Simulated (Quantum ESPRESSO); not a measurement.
# MgO (Periclase): phonons by linear response

Wanted: phonon bands, density of states and zone-centre response of MgO (Periclase).

Main program and level: Quantum ESPRESSO 7.5; DFT LDA, scalar-relativistic, plane waves, PseudoDojo norm-conserving pseudopotentials.

**Measured values to reproduce.**

“Disentangling orbital and spin exchange interactions for Co2+ on a rocksalt lattice” (2018, arxiv:1807.05012) reports for MgO, rocksalt, by powder X-ray diffraction (polycrystalline end member, 300 K): lattice constant a (cubic cell parameter) 4.2118 ± 0.0001 Å [room-temperature value].

For MgO, rocksalt (wedged single crystal slab, 295 K), “Infrared Optical Properties of Ferropericlase (Mg1-xFexO): Experiment and Theory” (2007, arxiv:0704.2267) gives, by infrared reflectance, oscillator fit: ε∞ (high-frequency dielectric constant) 2.95 ± 0.1; infrared mode (TO phonon at Gamma (T1u)) 396.5 cm⁻¹.

Report form: the programs' logs are mostly left out.

The database entry behind the starting cell differs from later determinations by our own check (about 0.1 % long), so it need not match the best structure at ambient conditions.

## (1) Set-up

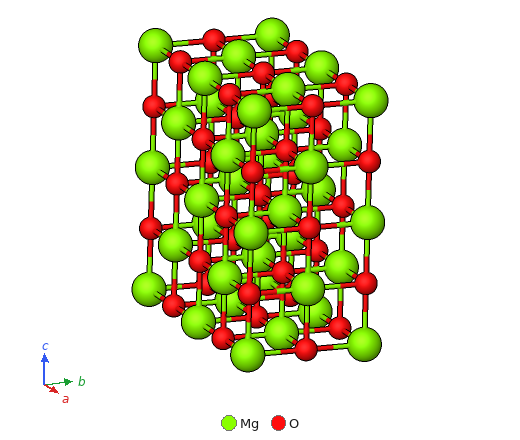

Start, viewed slightly off an axis; magnesium green, oxygen red. 2×1×2 cells are drawn. This picture shows the conventional cell, with its axes. Some periodic images of atoms are drawn too.

As a file:

```
Mg O
1.0
    -2.10850    0.00000    2.10850
     0.00000    2.10850    2.10850
    -2.10850    2.10850    0.00000
Mg O
1 1
Direct
  0.00000 0.00000 0.00000
  0.50000 0.50000 0.50000
```

## (2) A probe with smearing

Before anything dear is run, a loose run with smearing shows whether this is a metal and how far the cell is from rest.

probe.in reads:

```
 &control
    calculation='scf',
    prefix='x',
    outdir='./tmp',
    pseudo_dir='./pseudo',
    tprnfor=.true.,
    tstress=.true.,
    verbosity='high',
 /
 &system
    ibrav=2,
    celldm(1)=7.96897507,
    nat=2,
    ntyp=2,
    ecutwfc=84.0,
    occupations='smearing',
    smearing='gaussian',
    degauss=0.01,
 /
 &electrons
    conv_thr=1.0d-07,
    mixing_beta=0.7,
    electron_maxstep=100,
 /
ATOMIC_SPECIES
 Mg     24.3050  Mg.upf
 O      15.9990  O.upf
ATOMIC_POSITIONS crystal
 Mg     0.000000000   0.000000000   0.000000000
 O      0.500000000   0.500000000   0.500000000
K_POINTS automatic
 8 8 8 0 0 0
```

Run with:

```console
> OMP_NUM_THREADS=1 mpirun -n 4 pw.x -nk 4 -in probe.in > probe.out
```

Elapsed: 2.9 s, on 4 MPI ranks of Arm Neoverse V1, shared host.

Numbers from this step:

- volume per atom: 9.374 Å³
- pressure: -6.528 GPa
- gap on the k-mesh: 4.655 eV

A gap of 4.7 eV opens on this mesh, so the crystal is taken as an insulator; the start stands at -6.5 GPa.

## (3) Relaxing the cell and atoms

The relaxation runs at a cutoff a fifth above that of the response, since stress converges more slowly with the basis than frequencies do. Forces and stress are brought to rest with tight thresholds.

relax.in reads:

```
 &control
    calculation='vc-relax',
    prefix='x',
    outdir='./tmp',
    pseudo_dir='./pseudo',
    tprnfor=.true.,
    tstress=.true.,
    forc_conv_thr=2.0d-05,
    etot_conv_thr=1.0d-07,
    nstep=40,
 /
 &system
    ibrav=2,
    celldm(1)=7.96897507,
    nat=2,
    ntyp=2,
    ecutwfc=101,
    occupations='fixed',
    nbnd=10,
 /
 &electrons
    conv_thr=1.0d-11,
    mixing_beta=0.7,
    electron_maxstep=100,
 /
 &ions
 /
 &cell
    press_conv_thr=0.2,
 /
ATOMIC_SPECIES
 Mg     24.3050  Mg.upf
 O      15.9990  O.upf
ATOMIC_POSITIONS crystal
 Mg     0.000000000   0.000000000   0.000000000
 O      0.500000000   0.500000000   0.500000000
K_POINTS automatic
 10 10 10 0 0 0
```

Run with:

```console
> OMP_NUM_THREADS=1 mpirun -n 4 pw.x -nk 4 -in relax.in > relax.out
```

Run time: 23 s. Hardware: 4 MPI ranks; 90 s of CPU time.

Step by step:

```csv
step,energy less that of the first step (eV),largest force (eV/Å),pressure (GPa),volume (Å³)
1,0.0000,0.0000,-6.43,18.75
2,-0.0149,0.0000,-1.29,18.14
3,-0.0155,0.0000,0.09,17.99
4,-0.0155,0.0000,0.00,18.00
5,-0.0155,0.0000,0.00,18.00
6,-0.0155,0.0000,0.00,18.00
```

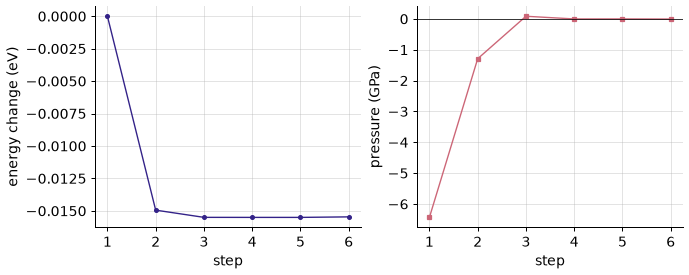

Energy and pressure along the relaxation.

```csv
"conventional cell, symmetrised",before,after,change
a (Å),4.217,4.160,-1.3 %
b (Å),4.217,4.160,-1.3 %
c (Å),4.217,4.160,-1.3 %
volume (Å³/atom),9.37,9.00,-4.0 %
```

The relaxed structure:

```
Mg O
1.0
    -2.08016    0.00000    2.08016
     0.00000    2.08016    2.08016
    -2.08016    2.08016    0.00000
Mg O
1 1
Direct
  0.00000 0.00000 0.00000
  0.50000 0.50000 0.50000
```

The last row of the table of steps is pw.x's closing run on a basis chosen anew for the final cell, so its energy can jump.

Numbers from this step:

* volume per atom: 9.001 Å³
* pressure: -0.004 GPa
* gap on the k-mesh: 5.062 eV

The volume changes by -4.0 % from the cell with which this run began.

## (4) Ground state

The response is built on this ground state, so it is converged far tighter than an energy would need. With a gap, occupations are fixed, which also allows the response to an electric field.

scf.in reads:

```
 &control
    calculation='scf',
    prefix='x',
    outdir='./tmp',
    pseudo_dir='./pseudo',
    tprnfor=.true.,
    tstress=.true.,
 /
 &system
    ibrav=2,
    celldm(1)=7.86187509,
    nat=2,
    ntyp=2,
    ecutwfc=84.0,
    occupations='fixed',
    nbnd=10,
 /
 &electrons
    conv_thr=1.0d-12,
    mixing_beta=0.7,
    electron_maxstep=100,
 /
ATOMIC_SPECIES
 Mg     24.3050  Mg.upf
 O      15.9990  O.upf
ATOMIC_POSITIONS crystal
 Mg     0.000000000   0.000000000   0.000000000
 O      0.500000000   0.500000000   0.500000000
K_POINTS automatic
 12 12 12 0 0 0
```

Run with:

```console
> OMP_NUM_THREADS=1 mpirun -n 4 pw.x -nk 4 -in scf.in > scf.out
```

It took 7.3 s on 4 MPI ranks; 29 s of CPU time.

This step gave:

| Property | Result |
| --- | --- |
| pressure | -0.064 GPa |

The cell stands at -0.064 GPa, close enough for phonons.

## (5) Linear response on the mesh

Linear response treats each wavevector in the unit cell, with no supercell; the 4×4×4 mesh fixes the range of the force constants to be had.

ph.in reads:

```
phonons
 &inputph
    prefix='x',
    outdir='./tmp',
    fildyn='x.dyn',
    tr2_ph=1.0d-18,
    epsil=.true.,
    ldisp=.true.,
    nq1=4,
    nq2=4,
    nq3=4,
 /
```

Run with:

```console
> OMP_NUM_THREADS=1 mpirun -n 4 ph.x -nk 4 -in ph.in > ph.out
```

Elapsed: 61 min, on 4 MPI ranks.

Numbers from this step:

| Property | Result |
| --- | --- |
| miss of the charge sum rule | 2.70e-4 e |
| largest acoustic frequency at the zone centre before the sum rule | 2.81 cm⁻¹ |
| highest optical zone-centre mode (no LO-TO term) | 409.2 cm⁻¹ |
| lowest optical zone-centre mode | 409.2 cm⁻¹ |
| mean high-frequency dielectric constant | 3.171 |
| largest Born charge in size (third of the trace) | 1.972 e |
| lowest mode on the q mesh (acoustic ones at the zone centre apart) | 187.7 cm⁻¹ |

Frequencies (cm⁻¹) at each irreducible wavevector; negative means imaginary. Frequencies by wavevector:

```csv
q (fractions),star,mode 1,mode 2,mode 3,mode 4,mode 5,mode 6
0 0 0,1,2.81,2.81,2.81,409.2,409.2,409.2
0 0 0.25,8,187.7,187.7,329.8,398.7,398.7,682.8
0 0 -0.5,4,284.8,284.8,370.7,370.7,551.7,576.2
0 0.25 0.25,6,218.8,218.8,335.4,433,433,626.5
0 0.25 -0.5,24,285.2,336.2,421,447.1,455,561.8
0 0.25 -0.25,12,275.3,324.3,379.9,419.8,469.2,593.2
0 -0.5 -0.5,3,292.6,292.6,433.5,457.9,457.9,554
0.25 -0.5 -0.25,6,353.4,382.7,382.7,449.5,506.9,506.9
```

Born charge (rows field, columns displacement), before the sum rule (e), principal values of the symmetric part by kind of site:

```csv
atom,atoms with these values,low,middle,high,mean
Mg1,1,1.97,1.97,1.97,1.97
O2,1,-1.97,-1.97,-1.97,-1.97
```

In full for Mg1:

```
1.97 0.00 0.00
0.00 1.97 0.00
0.00 0.00 1.97
```

High-frequency dielectric tensor:

```
3.17 0.00 0.00
0.00 3.17 0.00
0.00 0.00 3.17
```

The acoustic modes at Γ come out as far as 2.8 cm⁻¹ from zero, where they should vanish, a small numerical error; the Born charges miss their sum rule by 2.7e-4 e, which is good.

## (6) Fourier transform to real space

The dynamical matrices of the mesh are Fourier-transformed to force constants in real space, after the long-range dipole part is taken out.

q2r.in reads:

```
 &input
    fildyn='x.dyn',
    zasr='simple',
    flfrc='x.fc',
 /
```

Run with:

```console
> q2r.x < q2r.in > q2r.out
```

Wall time 0.48 s (1 thread).

## (7) Interpolated phonon bands

From the force constants any wavevector is cheap; points of the mesh come back as solved, but for the sum rule and, in polar crystals, the LO-TO term at Γ; the rest is interpolation.

matdyn.in reads:

```
 &input
    asr='simple',
    flfrc='x.fc',
    flfrq='x.freq',
    flvec='x.modes',
    q_in_band_form=.true.,
    q_in_cryst_coord=.true.,
 /
8
  0.0000000   0.0000000   0.0000000  12  ! GAMMA
  0.0000000   0.5000000   0.5000000  12  ! X
  0.0000000   0.6250000   0.3750000   1  ! U
 -0.3750000   0.3750000   0.0000000  12  ! K
  0.0000000   0.0000000   0.0000000  12  ! GAMMA
  0.0000000   0.5000000   0.0000000  12  ! L
 -0.2500000   0.5000000   0.2500000  12  ! W
  0.0000000   0.5000000   0.5000000   1  ! X
```

Run with:

```console
> matdyn.x -in matdyn.in > matdyn.out
```

Elapsed: 0.49 s, on 1 thread.

Read from the output:

```yaml
lowest_frequency_on_the_path: 0 cm⁻¹
```

Matdyn.x, sum rule simple. Phonon branches along the path, in cm⁻¹:

```csv
point,branch 1,branch 2,branch 3,branch 4,branch 5,branch 6
Γ,0,0,0,409,409,717
X,293,293,434,458,458,554
U,300,392,408,426,498,529
jump to K,300,392,408,426,498,529
Γ,0,0,0,409,409,717
L,285,285,371,371,552,576
W,353,383,383,450,507,507
X,293,293,434,458,458,554
```

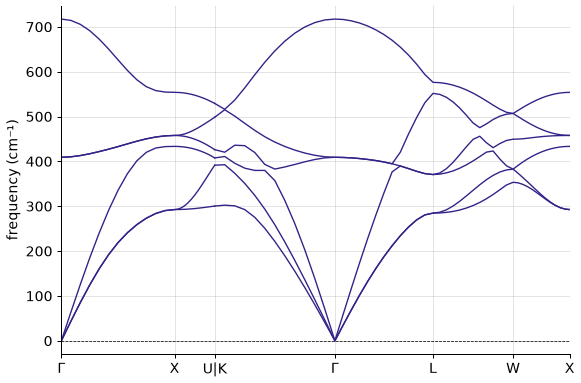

Phonon branches along the path.

All branches are real along the path.

## (8) Density of states

Sums over the zone need many more wavevectors than were solved, so the interpolation is sampled on a dense mesh.

matdyn.in reads:

```
 &input
    asr='simple',
    flfrc='x.fc',
    dos=.true.,
    fldos='x.dos',
    nk1=19,
    nk2=19,
    nk3=19,
    deltaE=1.0,
 /
```

Run with:

```console
> matdyn.x -in matdyn.in > matdyn.out
```

Elapsed: 12 s, on 1 thread.

This step gave:

- share of modes beyond 3i cm⁻¹ on the dense interpolated mesh: 0
- zero-point energy per atom: 75.19 meV
- heat capacity at 300 K: 18.27 J/(mol atoms K)
- vibrational entropy at 300 K: 13.32 J/(mol atoms K)

The phonon density of states has structure finer than the step of the table below, so its rows give means over 25 cm⁻¹, whole bins alone (the curve runs from 0 to 716 cm⁻¹). Peaks (cm⁻¹: height): total 300.0: 0.0259, 420.0: 0.0378, 440.0: 0.0353, 552.0: 0.0125; Mg 300.0: 0.0233, 424.0: 0.0188; O 416.0: 0.0211, 440.0: 0.0210, 552.0: 0.0120.

Tetrahedra. Phonon density of states against wavenumber; means over each step; values in 1/cm⁻¹/cell:

```csv
wavenumber (cm⁻¹),total,Mg,O
25,1.6e-5,9.2e-6,6.2e-6
50,1.2e-4,6.9e-5,4.5e-5
75,3.2e-4,2.0e-4,1.2e-4
100,6.2e-4,3.8e-4,2.3e-4
125,0.00105,6.6e-4,3.9e-4
150,0.00163,0.00105,5.8e-4
175,0.00245,0.00163,8.2e-4
200,0.00362,0.00251,0.00111
225,0.00535,0.00391,0.00145
250,0.00816,0.00636,0.00180
275,0.0146,0.0125,0.00216
300,0.0224,0.0201,0.00230
325,0.0124,0.0112,0.00127
350,0.00886,0.00784,0.00102
375,0.0133,0.00619,0.00708
400,0.0254,0.00734,0.0180
425,0.0341,0.0160,0.0181
450,0.0240,0.00827,0.0157
475,0.0134,0.00341,0.0100
500,0.00699,0.00204,0.00496
525,0.00588,9.3e-4,0.00495
550,0.0107,6.0e-4,0.0101
575,0.00776,0.00121,0.00655
600,0.00533,0.00144,0.00389
625,0.00413,0.00138,0.00275
650,0.00328,0.00121,0.00207
675,0.00248,9.6e-4,0.00152
700,0.00145,5.7e-4,8.8e-4
```

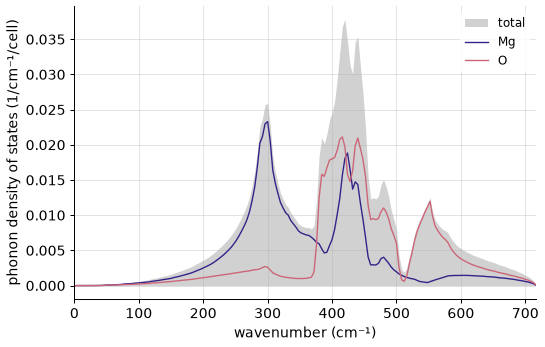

Phonon density of states against wavenumber.

Harmonic thermodynamic functions per atom, summed over the density of states scaled to three modes an atom; melting is ignored. Thermodynamic functions:

```csv
T (K),F_vib (meV/atom),S (J/mol-atom/K),C_V (J/mol-atom/K)
0,75.19,0,0
50,75.18,0.106,0.395
100,74.9,1.225,3.809
200,70.92,6.9,13.13
300,60.4,13.32,18.27
400,43.59,18.97,20.81
500,21.38,23.77,22.17
600,-5.45,27.89,22.96
700,-36.24,31.47,23.46
800,-70.53,34.62,23.8
900,-107.9,37.44,24.03
1000,-148,39.98,24.2
```

At 300 K the heat capacity has reached 73 % of the Dulong-Petit value.

## (9) Modes with the sum rule

A rigid shift of the crystal must cost nothing, but grids and finite bases break this; the acoustic sum rule is imposed before the matrix is diagonalised again. With Born charges the intensities follow, and the static dielectric tensor.

dynmat.in reads:

```
 &input
    fildyn='x.dyn1',
    asr='simple',
    fileig='dynmat.eig',
    lperm=.true.,
 /
```

Run with:

```console
> dynmat.x -in dynmat.in > dynmat.out
```

It took 0.45 s on 1 thread.

This step gave:

| Item | Value |
| --- | --- |
| mean static dielectric constant | 9.750 |

Unit eigenvectors of the mass-weighted matrix after the sum rule; no LO-TO term. The modes at Γ (shares of kinetic energy by element, %):

```csv
mode,frequency (cm⁻¹),symmetry,Mg %,O %
1,0.0,acoustic,60,40
2,0.0,acoustic,60,40
3,0.0,acoustic,60,40
4,409.2,T1u,40,60
5,409.2,T1u,40,60
6,409.2,T1u,40,60
```

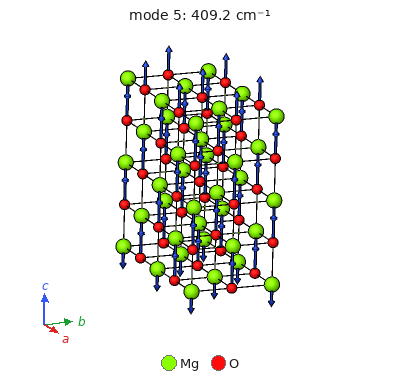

Displacement patterns of mode 5 at Γ; arrows are exaggerated. 2×1×2 conventional cells are drawn. Some periodic images of atoms are drawn too.

Degenerate modes summed, no LO-TO term. Lines of the infrared spectrum (strongest = 100):

```csv
position (cm⁻¹),lines merged,label,"IR intensity, relative"
409,3,T1u,100
```

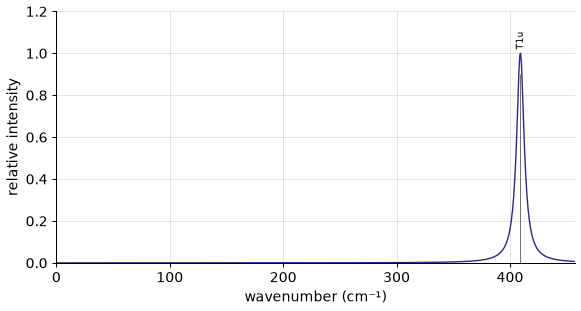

The infrared spectrum, broadened with Lorentzians of width 8 cm⁻¹; bars mark the lines.

Static dielectric tensor (ions relaxed, fixed cell):

```
9.75 0.00 0.00
0.00 9.75 0.00
0.00 0.00 9.75
```

The rule moves no optical mode by more than 0.1 cm⁻¹.

## (10) Sum rules set otherwise (asr no)

Without the rule the raw error of the acoustic modes shows.

dynmat.in reads:

```
 &input
    fildyn='x.dyn1',
    asr='no',
    fileig='dynmat.eig',
    lperm=.true.,
 /
```

Run with:

```console
> dynmat.x -in dynmat.in > dynmat.out
```

Run time: 0.45 s. Hardware: 1 thread.

Zone-centre frequencies as printed; negative means imaginary. Modes:

```csv
mode,frequency (cm⁻¹)
1,2.81
2,2.81
3,2.81
4,409.2
5,409.2
6,409.2
```

Against the first rule no mode moves by more than 2.9 cm⁻¹.

## (11) Sum rules set otherwise: a sum rule for molecules or wires on a crystal

This rule also removes rotations, which suits wires and not a crystal; it is tried to see the harm.

dynmat.in reads:

```
 &input
    fildyn='x.dyn1',
    asr='one-dim',
    fileig='dynmat.eig',
    lperm=.true.,
 /
```

Run with:

```console
> dynmat.x -in dynmat.in > dynmat.out
```

Run time: 0.45 s. Hardware: 1 thread.

The program raised no error, yet the settings are not those of a careful run.

The fault: a sum rule for molecules or wires on a crystal; 1 optical mode is projected out to zero frequency, as if it were a rotation, and the static dielectric tensor is spoilt.

For a crystal the rule has to be 'simple' or 'crystal'.

Zone-centre frequencies as printed; negative means imaginary. Modes:

```csv
mode,frequency (cm⁻¹)
1,0
2,0
3,0
4,0
5,409.2
6,409.2
```

## (12) The LO-TO splitting (1 0 0)

A longitudinal polar mode sets up a macroscopic field that stiffens it; the term hangs on the direction from which q goes to zero.

dynmat.in reads:

```
 &input
    fildyn='x.dyn1',
    asr='simple',
    fileig='dynmat.eig',
    q(1)=1.0,
    q(2)=0.0,
    q(3)=0.0,
 /
```

Run with:

```console
> dynmat.x -in dynmat.in > dynmat.out
```

Run time: 0.45 s. Hardware: 1 thread.

Read from the output:

| Quantity | Value |
| --- | --- |
| highest mode moved by the LO-TO term | 717.4 cm⁻¹ |

Zone-centre frequencies as printed; negative means imaginary. Modes:

```csv
mode,frequency (cm⁻¹)
1,0
2,0
3,0
4,409.2
5,409.2
6,717.4
```

The field moves one mode, from 409 to 717 cm⁻¹; the others stay.

## (13) The dispersion under another sum rule (asr all)

The sum rule corrects the force constants themselves, so it can shift branches at any wavevector, low ones most.

matdyn.in reads:

```
 &input
    asr='all',
    flfrc='x.fc',
    flfrq='x.freq',
    flvec='x.modes',
    q_in_band_form=.true.,
    q_in_cryst_coord=.true.,
 /
8
  0.0000000   0.0000000   0.0000000   8  ! GAMMA
  0.0000000   0.5000000   0.5000000   8  ! X
  0.0000000   0.6250000   0.3750000   1  ! U
 -0.3750000   0.3750000   0.0000000   8  ! K
  0.0000000   0.0000000   0.0000000   8  ! GAMMA
  0.0000000   0.5000000   0.0000000   8  ! L
 -0.2500000   0.5000000   0.2500000   8  ! W
  0.0000000   0.5000000   0.5000000   1  ! X
```

Run with:

```console
> matdyn.x -in matdyn.in > matdyn.out
```

Elapsed: 0.49 s, on 1 thread.

At the labelled points the branches move by no more than 0.2 cm⁻¹. The log warns that this rule wants the long-range part of the force constants stored apart (write_lr, read_lr) in a polar crystal, which was not done.

## (14) Outcome

```
space group after relaxation                                       : Fm-3m
volume per atom                                                    : 9.00 Å³
gap on the k-mesh                                                  : 5.06 eV
highest optical zone-centre mode (no LO-TO term)                   : 409.2 cm⁻¹
highest mode moved by the LO-TO term                               : 717.4 cm⁻¹
mean high-frequency dielectric constant                            : 3.17
largest Born charge in size (third of the trace)                   : 1.97 e
mean static dielectric constant                                    : 9.75
q mesh                                                             : 4×4×4
lowest mode on the q mesh (acoustic ones at the zone centre apart) : 187.7 cm⁻¹
zero-point energy per atom                                         : 75.2 meV
heat capacity at 300 K                                             : 18.3 J/(mol atoms K)
vibrational entropy at 300 K                                       : 13.3 J/(mol atoms K)
imaginary modes on the q mesh                                      : none
```

What this shows: MgO (Periclase) is dynamically stable on the 4×4×4 mesh; its spectrum reaches 717 cm⁻¹. At the LDA level the optical modes of MgO (Periclase) at the zone centre (no LO-TO term) lie at 409 cm⁻¹. Along the directions run, the highest mode that the macroscopic field moves lies at 717 cm⁻¹. Lattice motion raises the mean dielectric constant from 3.171 to 9.750. The Born charge of O is -1.972 e against a formal charge of -2, close to the ionic value. The Lyddane-Sachs-Teller relation holds: (ωLO/ωTO)² is 3.07 and ε₀/ε∞ is 3.07. These are harmonic frequencies at zero temperature: anharmonic shifts and linewidths and thermal expansion are left out.

Computed beside measured:

```
                                      quantity  measured  LDA PseudoDojo norm-conserving, Quantum ESPRESSO
                        lattice constant a (Å)    4.2118                                    4.160 (-1.2 %)
                       ε∞ (mean of the tensor)      2.95                                     3.17 (+7.5 %)
infrared mode, TO phonon at Gamma (T1u) (cm⁻¹)     396.5                                      409 (+3.2 %)
```

Measured values from arxiv:1807.05012 (2018) and arxiv:0704.2267 (2007).

How well it matches: The lattice constant a is off by -1.2 %: fair agreement. The ε∞ is off by +7.5 %: fair agreement. The infrared mode is off by +3.2 %: fair agreement. The grades are ours: good and fair within 0.7 and 1.5 % for the lattice constant a, 7 and 18 % for the ε∞ and 3 and 7 % for the infrared mode. For lattice constants and infrared mode the calculation has a static lattice, without zero-point motion or thermal expansion (measured at up to 300 K).

[Host names and launcher messages were left out of these logs when they were recorded.]

[Logs are printed without paths, hosts, clocks, repeated set-up lines and the standing remarks that a program may print on its own settings, such as how far it seeks lower states.]

[Hosts, paths, dates, database ids (printed as entryN), source tags and the programs' standing remarks are cut or masked in the printed files.]
